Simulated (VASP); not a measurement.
## Run report: TaN, single-point calculation

System: TaN (6 atoms in the cell).
Method: Kohn-Sham DFT of a periodic cell, r2SCAN, VASP PAW PBE potentials, hard, no spin polarisation (VASP 6.6.1).

The structure derives from an entry of the Crystallography Open Database. It belongs to a series of runs on one base structure; here: grid = ENCUT=1100 k=2x2x3 ISMEAR=0 SIGMA=0.05 PREC=Accurate EDIFF=1e-06 LREAL=False ADDGRID=False LASPH=True; atoms moved at random by about 0.1 A.

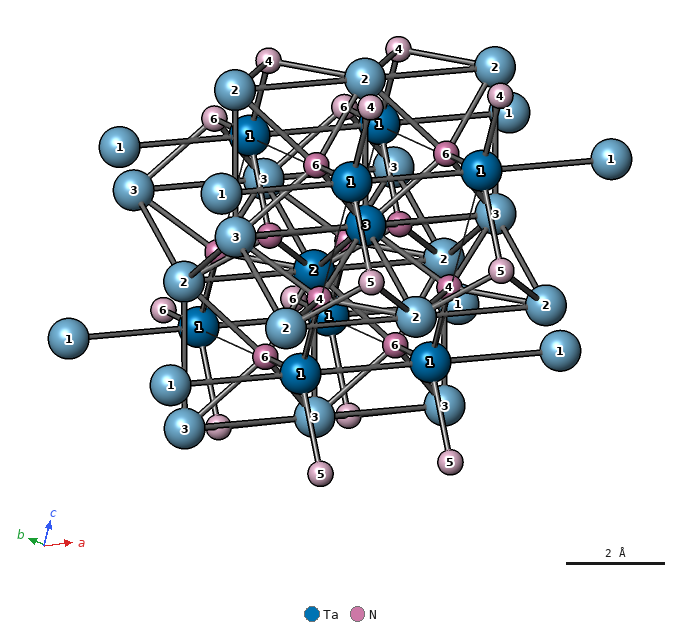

The structure as given in the input (ball-and-stick view of the cell of the calculation, set on other vectors, seen slightly off an axis; neighbours outside the cell are drawn fainter; atoms are numbered from 1 in the order of the input).

Key numbers:

| quantity | value |
| --- | --- |
| outcome | converged |
| space group (tolerance 0.01 Å) | P1 (1) |
| electrons treated | 48 |
| free energy | −180.3884 eV |
| Fermi energy | 8.721 eV |
| gap on the k-point mesh | none (metallic) |
| pressure | 6.01 GPa |
| largest force (length of the vector) | 2.837 eV/Å |
| hardware | 1 thread of AMD EPYC (Zen 3), 64 GiB of memory available, shared host |
| wall time | 4.1 min |
| peak memory | 0.3 GiB |

Remarks:

Settings chosen away from the usual ones: grid = ENCUT=1100 k=2x2x3 ISMEAR=0 SIGMA=0.05 PREC=Accurate EDIFF=1e-06 LREAL=False ADDGRID=False LASPH=True; atoms moved at random by about 0.1 A. The settings depart from the standard set-up of this series, which can bear on the numbers. Spin–orbit coupling is left out, which matters for Ta.

INCAR:
```
SYSTEM = TaN
PREC     = Accurate       ! precision mode
ENCUT    = 1100           ! plane-wave cutoff, eV
EDIFF    = 1E-6           ! SCF threshold, eV
ISMEAR   = 0              ! smearing method
SIGMA    = 0.05           ! smearing width, eV
LREAL    = .False.        ! projectors in reciprocal space
LASPH    = .True.         ! aspherical terms in the spheres
NELM     = 100            ! most SCF steps
ALGO     = Normal         ! electronic algorithm
ISIF     = 2              ! what is computed and relaxed
LWAVE    = .False.        ! write WAVECAR
LCHARG   = .False.        ! write CHGCAR
METAGGA  = R2SCAN         ! meta-GGA
LMIXTAU  = .True.       
ADDGRID  = .False.
```

KPOINTS:
```
Automatic mesh
0
Gamma
  2 2 3
  0 0 0
```

POSCAR:
```
TaN
1.0
    5.1960000000      0.0000000000      0.0000000000
   -2.5980000000      4.4998679981      0.0000000000
    0.0000000000      0.0000000000      2.9110000000
Ta N
3 3
Direct
    0.0082240000      0.0059790000      0.0032830000
    0.6900180000      0.3505730000      0.5070180000
    0.3353080000      0.6708310000      0.4997380000
    0.0255380000      0.3921070000      0.0118120000
    0.6043600000      0.5819970000      0.0066510000
    0.3895660000     -0.0001100000      0.0346090000
```

Run as:
```bash
cat potpaw_PBE.64/Ta_pv/POTCAR potpaw_PBE.64/N_h/POTCAR > POTCAR
mpirun -np 1 vasp_std > vasp.out
```

OSZICAR:
```
N       E                     dE             d eps       ncg     rms          rms(c)
DAV:   1     0.524932375757E+03    0.52493E+03   -0.41956E+04   448   0.325E+03
DAV:   2    -0.135111198651E+03   -0.66004E+03   -0.64212E+03   496   0.704E+02
DAV:   3    -0.201460034857E+03   -0.66349E+02   -0.64697E+02   608   0.168E+02
DAV:   4    -0.203303283499E+03   -0.18432E+01   -0.18156E+01   528   0.249E+01
DAV:   5    -0.203368065439E+03   -0.64782E-01   -0.64533E-01   616   0.384E+00    0.456E+01
DAV:   6    -0.180949397763E+03    0.22419E+02   -0.68996E+01   600   0.536E+01    0.189E+01
DAV:   7    -0.178766397944E+03    0.21830E+01   -0.69724E+00   520   0.179E+01    0.879E+00
DAV:   8    -0.180885322940E+03   -0.21189E+01   -0.37825E+00   516   0.145E+01    0.305E+00
DAV:   9    -0.180295296458E+03    0.59003E+00   -0.80444E-01   536   0.827E+00    0.801E-01
DAV:  10    -0.180386022138E+03   -0.90726E-01   -0.14144E-01   512   0.316E+00    0.249E-01
DAV:  11    -0.180377596981E+03    0.84252E-02   -0.25969E-02   512   0.165E+00    0.192E-01
DAV:  12    -0.180383552074E+03   -0.59551E-02   -0.33099E-02   512   0.178E+00    0.190E-01
DAV:  13    -0.180387895290E+03   -0.43432E-02   -0.11942E-02   512   0.103E+00    0.650E-02
DAV:  14    -0.180388246984E+03   -0.35169E-03   -0.64406E-04   600   0.176E-01    0.329E-02
DAV:  15    -0.180388401054E+03   -0.15407E-03   -0.16054E-04   528   0.116E-01    0.146E-02
DAV:  16    -0.180388421256E+03   -0.20202E-04   -0.56486E-05   512   0.860E-02    0.900E-03
DAV:  17    -0.180388443916E+03   -0.22660E-04   -0.28309E-05   480   0.482E-02    0.287E-03
DAV:  18    -0.180388443396E+03    0.51983E-06   -0.20978E-06   384   0.162E-02
   1 F= -.18038844E+03 E0= -.18038609E+03  d E =-.470158E-02
```

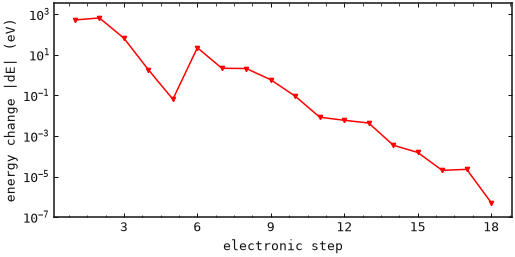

Convergence of the self-consistent field: energy change |dE| against the electronic step. It takes 18 electronic steps. The density is held fixed in the first few steps, and dE rises again when its update begins.

Parts of OUTCAR:
```
SYSTEM = TaN
   PREC = Accurate
   ENCUT = 1100
   EDIFF = 1E-6
   ISMEAR = 0
   LREAL = .False.
   LASPH = .True.
   NELM = 100
   ISIF = 2
   METAGGA = R2SCAN

 Found      8 irreducible k-points:

 Following reciprocal coordinates:
            Coordinates               Weight
  0.000000  0.000000  0.000000      1.000000
  0.500000  0.000000  0.000000      1.000000
  0.000000  0.500000  0.000000      1.000000
  0.500000  0.500000  0.000000      1.000000
  0.000000  0.000000  0.333333      2.000000
  0.500000  0.000000  0.333333      2.000000
   k-points           NKPTS =      8   k-points in BZ     NKDIM =      8   number of bands    NBANDS=     28
   number of dos      NEDOS =    301   number of ions     NIONS =      6
   total plane-waves  NPLWV = 100352
   dimension x,y,z NGX =    56 NGY =   56 NGZ =   32
   dimension x,y,z NGXF=   112 NGYF=  112 NGZF=   64
   ions per type =               3   3
   NGX,Y,Z   is equivalent  to a cutoff of  17.92, 17.92, 18.28 a.u.
   NGXF,Y,Z  is equivalent  to a cutoff of  35.83, 35.83, 36.55 a.u.
 SYSTEM =  TaN
   PREC   = accura    normal or accurate (medium, high low for compatibility)
   ISTART =      0    job   : 0-new  1-cont  2-samecut
   ICHARG =      2    charge: 1-file 2-atom 10-const
   ISPIN  =      1    spin polarized calculation?
   LNONCOLLINEAR =      F non collinear calculations
   LSORBIT =      F    spin-orbit coupling
   LASPH  =      T    aspherical Exc in radial PAW
   ENCUT  = 1100.0 eV  80.85 Ry    8.99 a.u.  14.05 14.05  7.87*2*pi/ulx,y,z
   NELM   =    100;   NELMIN=  2; NELMDL= -5     # of ELM steps
   EDIFF  = 0.1E-05   stopping-criterion for ELM
   LREAL  =      F    real-space projection
   EDIFFG = 0.1E-04   stopping-criterion for IOM
   NSW    =      0    number of steps for IOM
   IBRION =     -1    ionic relax: 0-MD 1-quasi-New 2-CG
   NFREE  =      0    steps in history (QN), initial steepest desc. (CG)
   ISIF   =      2    stress and relaxation
   ISYM   =      2    0-nonsym 1-usesym 2-fastsym
   POTIM  = 0.5000    time-step for ionic-motion
   TEBEG  =    0.0;   TEEND  =   0.0 temperature during run
   PSTRESS=    0.0 pullay stress
   NELECT =      48.0000    total number of electrons
   NUPDOWN=      -1.0000    fix difference up-down
   EMIN   =  10.00;   EMAX   =-10.00  energy-range for DOS
   EFERMI =   0.00;   METHOD = LEGACY
   ISMEAR =     0;   SIGMA  =   0.05  broadening in eV -4-tet -1-fermi 0-gaus
   EFERMI_NEDOS =   21; number of points for ismear=-14 and -15
   IALGO  =     38    algorithm
   IMIX   =      4    mixing-type and parameters
     AMIX     =   0.40;   BMIX     =  1.00
     AMIX_MAG =   1.60;   BMIX_MAG =  1.00
  volume/ion in A,a.u.               =      11.34        76.55
  Fermi-wavevector in a.u.,A,eV,Ry     =   1.457197  2.753703 28.890916  2.123422
  Thomas-Fermi vector in A             =   2.574026
   LORBIT       =      0    0 simple, 1 ext, 2 COOP (PROOUT), +10 PAW based schemes
   METAGGA = R2SCAN    functional components
   LHFCALC =     F    Hartree Fock is set to
   AEXX    =    0.0000 exact exchange contribution
   IVDW    =     0    specifies the selected vdW correction
   LEPSILON=     F    determine dielectric tensor
   LRPA    =     F    only Hartree local field effects (RPA)
 non-spin polarized calculation
 Gauss-broadening in eV      SIGMA  =   0.05
  energy-cutoff  :     1100.00
  volume of cell :       68.06
 maximum number of plane-waves:      5656
   NGX = 29   NGY = 29   NGZ = 15

 number of electron      48.0000000 magnetization

 Free energy of the ion-electron system (eV)
  ---------------------------------------------------
  ext. energy  EPLUGINS =         0.00000000
  ---------------------------------------------------
  free energy    TOTEN  =      -180.38844340 eV

  energy without entropy =     -180.38374182  energy(sigma->0) =     -180.38609261

 E-fermi :   8.7213     XC(G=0): -13.9670     alpha+bet :-14.6479

 val. band max:        8.7213198378   @ k =   0.0000   0.0000   0.3333
 cond. band min:       8.9414098908   @ k =   0.0000   0.5000   0.3333
 fundamental gap:      0.2200900529
 Fermi energy:         8.7213198378

 k-point     1 :       0.0000    0.0000    0.0000
  band No.  band energies     occupation
      1     -29.0478      2.00000
      2     -28.9291      2.00000
      3     -28.6677      2.00000
      4     -28.5527      2.00000
      5     -28.5014      2.00000
      6     -28.3879      2.00000
      7     -28.1735      2.00000
      8     -28.0876      2.00000
      9     -27.5117      2.00000
     10     -10.7977      2.00000
     11      -8.1053      2.00000
     12      -7.9966      2.00000
     13      -1.1014      2.00000
     14       1.5037      2.00000
     15       1.7027      2.00000
     16       2.0170      2.00000
     17       2.3189      2.00000
     18       2.7800      2.00000
     19       3.1382      2.00000
     20       3.4747      2.00000
     21       4.1532      2.00000
     22       5.0200      2.00000
     23       6.6976      2.00000
     24       7.2786      2.00000
     25       8.1872      2.00000
     26       9.1856      0.00000
     27       9.6247      0.00000
     28      10.3444      0.00000

 k-point     2 :       0.5000    0.0000    0.0000
  band No.  band energies     occupation
      1     -29.0520      2.00000
      2     -28.9179      2.00000
      3     -28.6384      2.00000
      4     -28.5237      2.00000
      5     -28.4510      2.00000
      6     -28.4363      2.00000
      7     -28.2005      2.00000
      8     -28.1372      2.00000
      9     -27.5142      2.00000
     10      -9.5758      2.00000
     11      -9.3950      2.00000
     12      -8.0504      2.00000
     13      -0.5755      2.00000
     14       0.2857      2.00000
     15       0.5335      2.00000
     16       2.3019      2.00000
     17       2.6131      2.00000
     18       3.1633      2.00000
     19       3.4406      2.00000
     20       3.8985      2.00000
     21       4.4078      2.00000
     22       4.8581      2.00000
     23       5.7141      2.00000
     24       5.9563      2.00000
     25       9.9289      0.00000
     26      10.4184      0.00000
     27      10.7618      0.00000
     28      10.9447      0.00000

 k-point     3 :       0.0000    0.5000    0.0000
  band No.  band energies     occupation
      1     -29.1000      2.00000
      2     -28.8354      2.00000
      3     -28.6965      2.00000
      4     -28.4905      2.00000
      5     -28.4703      2.00000
      6     -28.4166      2.00000
      7     -28.2348      2.00000
      8     -28.1119      2.00000
      9     -27.5148      2.00000
     10      -9.7635      2.00000
     11      -9.0027      2.00000
     12      -8.2802      2.00000
     13      -0.5568      2.00000
     14       0.1768      2.00000
     15       0.5585      2.00000
     16       2.3221      2.00000
     17       2.7088      2.00000
     18       3.3255      2.00000
     19       3.6967      2.00000
     20       4.1371      2.00000
     21       4.2094      2.00000
     22       4.4726      2.00000
     23       5.4821      2.00000
     24       6.0958      2.00000
     25       9.8011      0.00000
     26      10.3243      0.00000
     27      10.6857      0.00000
     28      11.1023      0.00000

 k-point     4 :       0.5000    0.5000    0.0000
  band No.  band energies     occupation
      1     -29.0724      2.00000
      2     -28.8670      2.00000
      3     -28.7016      2.00000
      4     -28.4826      2.00000
      5     -28.4643      2.00000
      6     -28.4219      2.00000
      7     -28.2443      2.00000
      8     -28.1024      2.00000
      9     -27.5147      2.00000
     10      -9.6290      2.00000
     11      -9.1591      2.00000
     12      -8.3024      2.00000
     13      -0.3445      2.00000
     14       0.2388      2.00000
     15       0.6986      2.00000
     16       2.4201      2.00000
     17       2.6622      2.00000
     18       3.0889      2.00000
     19       3.1902      2.00000
     20       3.8862      2.00000
     21       4.2017      2.00000
     22       4.4858      2.00000
     23       5.8412      2.00000
     24       6.3416      2.00000
     25       9.7632      0.00000
     26      10.4824      0.00000
     27      10.6550      0.00000
     28      11.1222      0.00000

 k-point     5 :       0.0000    0.0000    0.3333
  band No.  band energies     occupation
      1     -29.1648      2.00000
      2     -28.9808      2.00000
      3     -28.9267      2.00000
      4     -28.8127      2.00000
      5     -28.5279      2.00000
      6     -28.4404      2.00000
      7     -28.1813      2.00000
      8     -28.0737      2.00000
      9     -28.0466      2.00000
     10      -9.2028      2.00000
     11      -8.5791      2.00000
     12      -8.3965      2.00000
     13       0.1928      2.00000
     14       0.5011      2.00000
     15       0.8423      2.00000
     16       1.3755      2.00000
     17       1.7989      2.00000
     18       1.9192      2.00000
     19       3.1690      2.00000
     20       3.3383      2.00000
     21       3.8930      2.00000
     22       6.0943      2.00000
     23       6.2660      2.00000
     24       8.7213      1.00000
     25      10.1532      0.00000
     26      10.3040      0.00000
     27      10.5333      0.00000
     28      10.9969      0.00000

 k-point     6 :       0.5000    0.0000    0.3333
  band No.  band energies     occupation
      1     -29.1071      2.00000
      2     -29.0612      2.00000
      3     -28.8875      2.00000
      4     -28.8240      2.00000
      5     -28.5382      2.00000
      6     -28.4472      2.00000
      7     -28.1917      2.00000
      8     -28.0686      2.00000
      9     -28.0330      2.00000
     10      -8.9884      2.00000
     11      -8.5702      2.00000
     12      -8.3977      2.00000
     13      -0.0926      2.00000
     14       0.1709      2.00000
     15       1.0208      2.00000
     16       1.1525      2.00000
     17       1.8830      2.00000
     18       2.3889      2.00000
     19       2.5540      2.00000
     20       2.8694      2.00000
     21       4.1798      2.00000
     22       5.7495      2.00000
     23       6.6856      2.00000
     24       8.0857      2.00000
     25       9.3970      0.00000
     26       9.6034      0.00000
     27      11.0927      0.00000
     28      11.2877      0.00000

 [... further k-points ...]

------------------------ aborting loop because EDIFF is reached ----------------------------------------

  FORCE on cell =-STRESS in cart. coord.  units (eV):
  Direction    XX          YY          ZZ          XY          YZ          ZX
  --------------------------------------------------------------------------------------
  -------------------------------------------------------------------------------------
  Total        2.6254232      3.3062482      1.7317805     -1.6207631     -0.0344227      0.3616894
  in kB       61.8014652     77.8278276     40.7654554    -38.1521479     -0.8102962      8.5140310
  external PRESSURE =      60.1315827 kB  Pullay stress =       0.0000000 kB

 VOLUME and BASIS-vectors are now :
 -----------------------------------------------------------------------------
  energy-cutoff  :     1100.00
  volume of cell :       68.06
      direct lattice vectors                 reciprocal lattice vectors
     5.196000000  0.000000000  0.000000000     0.192455735  0.111114371  0.000000000
    -2.598000000  4.499867998  0.000000000     0.000000000  0.222228741  0.000000000
     0.000000000  0.000000000  2.911000000     0.000000000  0.000000000  0.343524562

 POSITION                                       TOTAL-FORCE (eV/Angst)
 -----------------------------------------------------------------------------------
      0.02720      0.02690      0.00956        -0.155435     -2.050463      0.297391
      2.67454      1.57753      1.47593        -0.435940     -2.561053      0.240210
     -0.00056      3.01865      1.45474         1.768207      0.034719      0.947459
     -0.88600      1.76443      0.03438        -2.273442      1.256985     -0.336517
      1.62823      2.61891      0.01936        -0.484232      2.794922     -0.016045
     -0.57353      4.49937      0.10075         1.580842      0.524890     -1.132497
 -----------------------------------------------------------------------------------
    total drift:                                0.000782      0.000053      0.000153

  FREE ENERGIE OF THE ION-ELECTRON SYSTEM (eV)
  ---------------------------------------------------
  free  energy   TOTEN  =      -180.3884433963 eV

  energy  without entropy=     -180.3837418164  energy(sigma->0) =     -180.38609261
```

CONTCAR:
```
TaN
   1.00000000000000
     5.1959999999999997    0.0000000000000000    0.0000000000000000
    -2.5979999999999999    4.4998679981000000    0.0000000000000000
     0.0000000000000000    0.0000000000000000    2.9110000000000000
  Ta              N
     3     3
Direct
     0.0082239999999985    0.0059790000000035    0.0032830000000033
     0.6900180000000020    0.3505729999999971    0.5070180000000022
     0.3353079999999977    0.6708309999999997    0.4997380000000007
     0.0255379999999974    0.3921070000000029    0.0118119999999990
     0.6043599999999998    0.5819970000000012    0.0066509999999980
     0.3895660000000021    0.9998900000000006    0.0346090000000032

  0.00000000E+00  0.00000000E+00  0.00000000E+00
  0.00000000E+00  0.00000000E+00  0.00000000E+00
  0.00000000E+00  0.00000000E+00  0.00000000E+00
  0.00000000E+00  0.00000000E+00  0.00000000E+00
  0.00000000E+00  0.00000000E+00  0.00000000E+00
  0.00000000E+00  0.00000000E+00  0.00000000E+00
```
